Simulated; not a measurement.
# C₂H₉BS: one molecule under many settings

How do the results and run time of C₂H₉BS respond when the settings are drawn wide?

Computed with an electronic-structure code, Gaussian basis. Level: the settings change from run to run.

### 1 The relaxed structure

The geometry comes from an earlier relaxation with PBE0-D4 in a triple-zeta def2 set; it is a stationary point, not always the lowest conformer.

SMILES `C[BH-](C)[SH2+]`, 13 atoms, charge 0, spin multiplicity 1.

Atoms are counted from 1 here; the program's logs count them from 0.

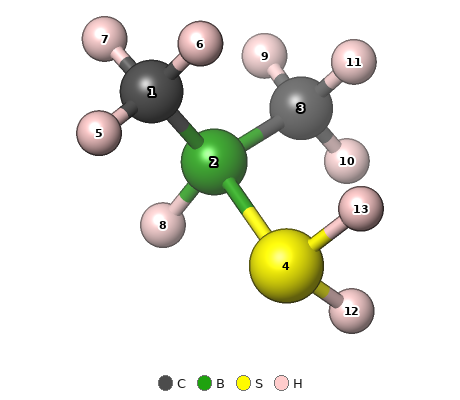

The geometry (carbon dark grey, boron green, sulfur yellow, hydrogen pink); atoms are numbered from 1 in the order of the file.

### 2 LC-wPBE/def2-SVPD

Contents of in.yaml:

```yaml
crystal:
  periodic: [false, false, false]
  atoms:
    - {symbol: C, position_ang: [-0.974285, 1.025206, -0.743890]}
    - {symbol: B, position_ang: [-0.088176, -0.280019, -0.465635]}
    - {symbol: C, position_ang: [1.426646, -0.055959, -0.010213]}
    - {symbol: S, position_ang: [-1.079555, -1.182496, 1.129009]}
    - {symbol: H, position_ang: [-2.031529, 0.823676, -0.941798]}
    - {symbol: H, position_ang: [-0.917507, 1.771404, 0.057741]}
    - {symbol: H, position_ang: [-0.579834, 1.512560, -1.642837]}
    - {symbol: H, position_ang: [-0.268387, -1.192397, -1.250174]}
    - {symbol: H, position_ang: [1.980273, 0.374755, -0.853057]}
    - {symbol: H, position_ang: [1.955472, -0.973780, 0.266935]}
    - {symbol: H, position_ang: [1.528737, 0.654303, 0.819221]}
    - {symbol: H, position_ang: [-0.188640, -2.124021, 1.486335]}
    - {symbol: H, position_ang: [-0.742916, -0.387933, 2.163363]}
basis:
  gaussian: {orbitals: def2-SVPD}
hamiltonian: {xc: {name: LC-wPBE}}
```

On the command line:

```
dft run in.yaml --threads 4 --pin off --events-out ev --progress --plain --max-ram 10444MiB
```

The program printed:

```text
Functional definition: LC-wPBE
  name "LC-wPBE"
  cite "Vydrov & Scuseria, J. Chem. Phys. 125, 234109 (2006) doi:10.1063/1.2409292"
  cite "Heyd & Scuseria, J. Chem. Phys. 120, 7274 (2004) doi:10.1063/1.1668634"
  cite "Ernzerhof & Perdew, J. Chem. Phys. 109, 3313 (1998) doi:10.1063/1.476928"
  cite "Perdew, Burke & Ernzerhof, Phys. Rev. Lett. 77, 3865 (1996) doi:10.1103/PhysRevLett.77.3865"
  parent pbe
  parameter omega = 0.4/bohr
  exchange = pbe_x_sr(omega) + exact_x_lr(omega)
  correlation = pbe_c
1343 factors; their error is unknown
703 factors; integrals over basis functions are off by at most 2.0e-5 eV
mean field evaluation 1: about -13718.0566 eV, gradient 4.2e1 eV
mean field evaluation 2: about -13720.6279 eV, gradient 2.9e1 eV
mean field evaluation 4: about -13722.6739 eV, gradient 6.4e-1 eV
mean field evaluation 8: about -13722.6345 eV, gradient 1.6e-1 eV
mean field evaluation 16: about -13722.6346 eV, gradient 4.1e-5 eV
mean field -13722.63460719 eV, -504.2975202783 hartree, gradient 4.1e-5 eV, S^2 0.000000; 0 other end points of the search recorded, 0 dependent functions left out
reference -13722.63460720 eV, -504.2975202787 hartree; 21, 21 occupied and 138, 138 virtual orbitals, 1343 factors
Total energy: -13722.63460720 eV, -504.2975202787 hartree
```

It took 1.6 s on 4 threads of Arm Neoverse V2, shared host; peak memory 0.3 GiB.

### 3 BLYP/6-31G*

This run has charge +1, multiplicity 2, restricted open-shell orbitals, D4 dispersion, high accuracy.

Edit in.yaml of step 2 so:

```diff
@@ -17,3 +17,6 @@
 basis:
-  gaussian: {orbitals: def2-SVPD}
-hamiltonian: {xc: {name: LC-wPBE}}
+  gaussian: {orbitals: "6-31G*"}
+total_charge: 1
+magnetization: {spin_polarized: false, initial_magnetization: 1}
+hamiltonian: {xc: {name: BLYP}, dispersion: d4}
+accuracy: high
```

Same command.

The program printed:

```text
Functional definition: BLYP
  name "BLYP"
  cite "Becke, Phys. Rev. A 38, 3098 (1988) doi:10.1103/PhysRevA.38.3098"
  cite "Lee, Yang & Parr, Phys. Rev. B 37, 785 (1988) doi:10.1103/PhysRevB.37.785"
  parameter beta = 0.0042
  parameter a = 0.04918
  parameter b = 0.132
  parameter c = 0.2533
  parameter d = 0.349
  exchange = b88_x(beta = beta)
  correlation = lyp_c(a = a, b = b, c = c, d = d)
1979 factors; integrals over basis functions are off by at most 4.0e-9 eV
mean field evaluation 1: about -13696.2081 eV, gradient 9.1e1 eV
mean field evaluation 2: about -13696.1812 eV, gradient 9.1e1 eV
mean field evaluation 4: about -13707.9927 eV, gradient 5.0e1 eV
mean field evaluation 8: about -13718.7624 eV, gradient 1.6e1 eV
mean field evaluation 16: about -13719.8949 eV, gradient 1.4e-1 eV
mean field evaluation 32: about -13719.8267 eV, gradient 3.7e-1 eV
mean field evaluation 64: about -13719.3120 eV, gradient 2.4e0 eV
mean field -13719.89637875 eV, -504.1968922395 hartree, gradient 1.3e-8 eV, S^2 0.750000; 8 other end points of the search recorded, 0 dependent functions left out
reference -13719.89642960 eV, -504.1968941079 hartree; 21, 20 occupied and 61, 62 virtual orbitals, 1979 factors
Total energy: -13720.37660620 eV, -504.2145402726 hartree
```

Wall time 8 s (4 threads of Arm Neoverse V2, shared host); peak memory 0.31 GiB.

### 4 SVWN5/cc-pVTZ-DK

Options: charge -1, multiplicity 2, a grid of angular degree 47.

Edit in.yaml of step 3 so:

```diff
@@ -17,6 +17,5 @@
 basis:
-  gaussian: {orbitals: "6-31G*"}
-total_charge: 1
-magnetization: {spin_polarized: false, initial_magnetization: 1}
-hamiltonian: {xc: {name: BLYP}, dispersion: d4}
-accuracy: high
+  gaussian: {orbitals: cc-pVTZ-DK, final_grid: {core_spheres: 20, valence_spheres: 16, degree: 47}}
+total_charge: -1
+magnetization: {spin_polarized: true, initial_magnetization: 1}
+hamiltonian: {xc: {name: SVWN5}}
```

The command is unchanged.

The program printed:

```text
Functional definition: SVWN5
  name "SVWN5"
  cite "Dirac, Proc. Camb. Phil. Soc. 26, 376 (1930) doi:10.1017/S0305004100016108"
  cite "Slater, Phys. Rev. 81, 385 (1951) doi:10.1103/PhysRev.81.385"
  cite "Vosko, Wilk & Nusair, Can. J. Phys. 58, 1200 (1980) doi:10.1139/p80-159"
  exchange = slater_x
  correlation = vwn5_c
1353 factors; their error is unknown
mean field evaluation 1: about -13683.3040 eV, gradient 5.0e1 eV
mean field evaluation 2: about -13575.6089 eV, gradient 1.2e2 eV
mean field evaluation 4: about -13695.2528 eV, gradient 1.4e1 eV
mean field evaluation 8: about -13696.5673 eV, gradient 2.8e-1 eV
mean field evaluation 16: about -13696.5298 eV, gradient 1.2e-3 eV
mean field evaluation 32: about -13696.1995 eV, gradient 2.0e0 eV
mean field -13696.52980964 eV, -503.3381866629 hartree, gradient 3.4e-5 eV, S^2 0.750713; 5 other end points of the search recorded, 0 dependent functions left out
reference -13696.52985129 eV, -503.3381881937 hartree; 22, 21 occupied and 228, 229 virtual orbitals, 1353 factors
Total energy: -13696.52985129 eV, -503.3381881937 hartree
Relativity: scalar
```

Run time: 4.3 s. Hardware: 4 threads of Arm Neoverse V2, shared host; peak memory 0.54 GiB.

⟨S²⟩ 0.751.

### 5 RPA/STO-3G

Options: charge +1, multiplicity 2.

Edit in.yaml of step 4 so:

```diff
@@ -17,5 +17,6 @@
 basis:
-  gaussian: {orbitals: cc-pVTZ-DK, final_grid: {core_spheres: 20, valence_spheres: 16, degree: 47}}
-total_charge: -1
+  gaussian: {orbitals: STO-3G}
+total_charge: 1
 magnetization: {spin_polarized: true, initial_magnetization: 1}
-hamiltonian: {xc: {name: SVWN5}}
+hamiltonian: {xc: {name: HF}}
+correlation: {method: rpa}
```

Same command.

The program printed:

```text
Functional definition: HF
  name "HF"
  cite "Fock, Z. Phys. 61, 126 (1930) doi:10.1007/BF01340294"
  parent pbe
  exchange = exact_x
  correlation = 0
428 factors; integrals over basis functions are off by at most 8.6e-5 eV
mean field evaluation 1: about -13529.4691 eV, gradient 1.4e1 eV
mean field evaluation 2: about -13529.6315 eV, gradient 1.4e1 eV
mean field evaluation 4: about -13531.4761 eV, gradient 1.4e0 eV
mean field evaluation 8: about -13531.5238 eV, gradient 2.8e-2 eV
mean field evaluation 16: about -13531.5227 eV, gradient 2.7e-6 eV
mean field evaluation 32: about -13531.5226 eV, gradient 3.1e-2 eV
mean field evaluation 64: about -13531.7763 eV, gradient 6.4e-2 eV
mean field -13531.83902825 eV, -497.2859120783 hartree, gradient 1.6e-6 eV, S^2 0.756018; 14 other end points of the search recorded, 0 dependent functions left out
8 core orbitals not correlated: weight in the atoms' cores, before any rotation towards them, 1.000 or more for the frozen orbitals, at most 0.000 for the correlated occupied ones
reference -13531.83902825 eV, -497.2859120783 hartree; 13, 12 occupied and 12, 13 virtual orbitals, 428 factors
Total energy: -13538.60177819 eV, -497.5344385548 hartree
```

Wall time 0.5 s (4 threads of Arm Neoverse V2, shared host).

⟨S²⟩ 0.756.

### 6 RPA/x2c-TZVPPall

Set apart from the defaults: atoms shaken by 0.15 Å.

Contents of in.yaml:

```yaml
crystal:
  periodic: [false, false, false]
  atoms:
    - {symbol: C, position_ang: [-1.365177, 0.749714, -0.650999]}
    - {symbol: B, position_ang: [0.046713, -0.233145, -0.399667]}
    - {symbol: C, position_ang: [1.415649, 0.196345, -0.157032]}
    - {symbol: S, position_ang: [-1.023833, -1.207629, 1.260779]}
    - {symbol: H, position_ang: [-1.850148, 1.238955, -1.109242]}
    - {symbol: H, position_ang: [-0.869540, 1.703106, -0.112113]}
    - {symbol: H, position_ang: [-0.487954, 1.543999, -1.793811]}
    - {symbol: H, position_ang: [-0.076414, -1.047338, -1.410388]}
    - {symbol: H, position_ang: [2.105729, 0.330812, -0.854734]}
    - {symbol: H, position_ang: [2.098689, -0.791333, 0.233301]}
    - {symbol: H, position_ang: [1.242413, 0.588328, 1.140339]}
    - {symbol: H, position_ang: [-0.086251, -2.371023, 1.508398]}
    - {symbol: H, position_ang: [-0.928858, -0.449131, 2.370083]}
basis:
  gaussian: {orbitals: x2c-TZVPPall}
hamiltonian: {xc: {name: HF}}
correlation: {method: rpa}
```

Same command.

The program printed:

```text
Functional definition: HF
  name "HF"
  cite "Fock, Z. Phys. 61, 126 (1930) doi:10.1007/BF01340294"
  parent pbe
  exchange = exact_x
  correlation = 0
1491 factors; integrals over basis functions are off by at most 1.6e-3 eV
mean field evaluation 1: about -13707.4696 eV, gradient 4.1e1 eV
mean field evaluation 2: about -13707.7186 eV, gradient 4.1e1 eV
mean field evaluation 4: about -13713.1868 eV, gradient 4.4e0 eV
mean field evaluation 8: about -13713.3105 eV, gradient 4.8e-1 eV
mean field evaluation 16: about -13713.3125 eV, gradient 1.5e-6 eV
mean field -13713.31250221 eV, -503.9549392390 hartree, gradient 1.5e-6 eV, S^2 0.000000; 0 other end points of the search recorded, 0 dependent functions left out; unrestricted orbitals would lower it
8 core orbitals not correlated: weight in the atoms' cores, before any rotation towards them, 1.000 or more for the frozen orbitals, at most 0.000 for the correlated occupied ones
reference -13713.31250221 eV, -503.9549392390 hartree; 13, 13 occupied and 240, 240 virtual orbitals, 1491 factors
Total energy: -13737.20465013 eV, -504.8329594805 hartree
Relativity: scalar
```

It took 4.1 s on 4 threads of Arm Neoverse V2, shared host; peak memory 0.62 GiB.

### 7 PBE0/def2-mTZVP

Options: D3(BJ) dispersion.

Contents of in.yaml:

```yaml
crystal:
  periodic: [false, false, false]
  atoms:
    - {symbol: C, position_ang: [-0.974285, 1.025206, -0.743890]}
    - {symbol: B, position_ang: [-0.088176, -0.280019, -0.465635]}
    - {symbol: C, position_ang: [1.426646, -0.055959, -0.010213]}
    - {symbol: S, position_ang: [-1.079555, -1.182496, 1.129009]}
    - {symbol: H, position_ang: [-2.031529, 0.823676, -0.941798]}
    - {symbol: H, position_ang: [-0.917507, 1.771404, 0.057741]}
    - {symbol: H, position_ang: [-0.579834, 1.512560, -1.642837]}
    - {symbol: H, position_ang: [-0.268387, -1.192397, -1.250174]}
    - {symbol: H, position_ang: [1.980273, 0.374755, -0.853057]}
    - {symbol: H, position_ang: [1.955472, -0.973780, 0.266935]}
    - {symbol: H, position_ang: [1.528737, 0.654303, 0.819221]}
    - {symbol: H, position_ang: [-0.188640, -2.124021, 1.486335]}
    - {symbol: H, position_ang: [-0.742916, -0.387933, 2.163363]}
basis:
  gaussian: {orbitals: def2-mTZVP}
hamiltonian: {xc: {name: PBE0}, dispersion: d3bj}
output: {forces: true}
```

Launched as before.

The program printed:

```text
Functional definition: PBE0
  name "PBE0"
  cite "Adamo & Barone, J. Chem. Phys. 110, 6158 (1999) doi:10.1063/1.478522"
  cite "Perdew, Burke & Ernzerhof, Phys. Rev. Lett. 77, 3865 (1996) doi:10.1103/PhysRevLett.77.3865"
  parent pbe
  parameter a = 0.25
  parameter kappa = 0.804
  parameter beta = 0.06672455060314922
  exchange = (1 - a)*pbe_x(kappa = kappa, mu = beta*pi^2/3) + a*exact_x
  correlation = pbe_c(beta = beta)
1048 factors; integrals over basis functions are off by at most 1.1e-3 eV
mean field evaluation 1: about -13713.5225 eV, gradient 7.0e1 eV
mean field evaluation 2: about -13697.5479 eV, gradient 9.8e1 eV
mean field evaluation 4: about -13725.4067 eV, gradient 5.3e0 eV
mean field evaluation 8: about -13725.6805 eV, gradient 2.8e-1 eV
mean field evaluation 16: about -13725.6807 eV, gradient 9.8e-5 eV
mean field -13725.68068279 eV, -504.4094614919 hartree, gradient 1.9e-5 eV, S^2 0.000000; 0 other end points of the search recorded, 0 dependent functions left out
the calculation of the forces begins
reference -13725.68071684 eV, -504.4094627435 hartree; 21, 21 occupied and 85, 85 virtual orbitals, 1048 factors
Total energy: -13725.91759497 eV, -504.4181678542 hartree
Atom 0 at    -0.974285     1.025206    -0.743890 Å, force     0.059591    -0.073458     0.022002 eV/Å
Atom 1 at    -0.088176    -0.280019    -0.465635 Å, force     0.002740    -0.020543    -0.101047 eV/Å
Atom 2 at     1.426646    -0.055959    -0.010213 Å, force    -0.073990    -0.001806    -0.024630 eV/Å
Atom 3 at    -1.079555    -1.182496     1.129009 Å, force    -0.238454    -0.016065    -0.064477 eV/Å
Atom 4 at    -2.031529     0.823676    -0.941798 Å, force    -0.007832     0.015814    -0.010220 eV/Å
Atom 5 at    -0.917507     1.771404     0.057741 Å, force    -0.010117     0.026243    -0.000627 eV/Å
Atom 6 at    -0.579834     1.512560    -1.642837 Å, force    -0.016319     0.020601    -0.001571 eV/Å
Atom 7 at    -0.268387    -1.192397    -1.250174 Å, force     0.034426     0.049628    -0.015098 eV/Å
Atom 8 at     1.980273     0.374755    -0.853057 Å, force     0.019098     0.000667     0.010996 eV/Å
Atom 9 at     1.955472    -0.973780     0.266935 Å, force     0.029470    -0.002502     0.002960 eV/Å
Atom 10 at     1.528737     0.654303     0.819221 Å, force     0.019362     0.009287     0.012497 eV/Å
Atom 11 at    -0.188640    -2.124021     1.486335 Å, force     0.136417    -0.149984     0.029156 eV/Å
Atom 12 at    -0.742916    -0.387933     2.163363 Å, force     0.045608     0.142118     0.140059 eV/Å
Dipole moment:    -0.067303    -0.249406     0.639296 e Å
```

Run time: 1.3 s. Hardware: 4 threads of Arm Neoverse V2, shared host.

Largest force 0.248 eV/Å, dipole 3.31 D.

(Continued in part 2 of 2.)
